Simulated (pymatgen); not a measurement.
# Reading strain from powder lines: KIO₃

KIO₃, trigonal, space group R3m (No. 160), a = 6.340 Å and c = 7.924 Å. Kinematic patterns for Cu Kα radiation (1.5418 Å), computed for this cell and for copies with all axes scaled by −1.0 % and +2.0 %.

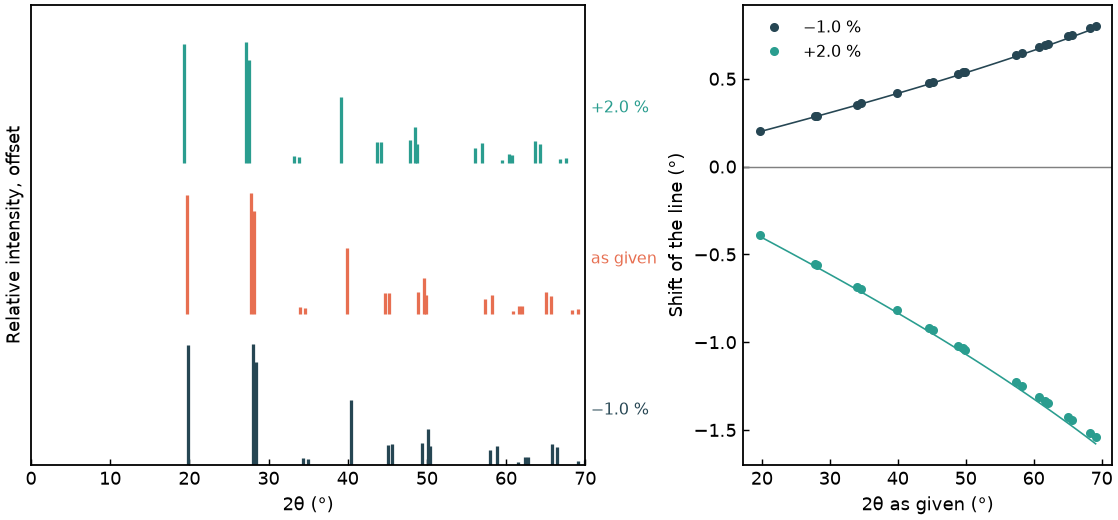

When every axis grows by 2.0 %, (101) at 19.67° moves by −0.39° and (223) at 69.12° by −1.54°. Differentiating Bragg's law gives Δ(2θ) = −2 tan θ · Δd/d (the curves on the right), so the same strain shifts lines at high angles most. That's why lattice constants are best taken from them.

Wall times of the underlying runs (pymatgen, X-ray powder pattern, KIO3): 3 runs, 1.5 s each, on 1 thread of Arm Neoverse V1, shared host.
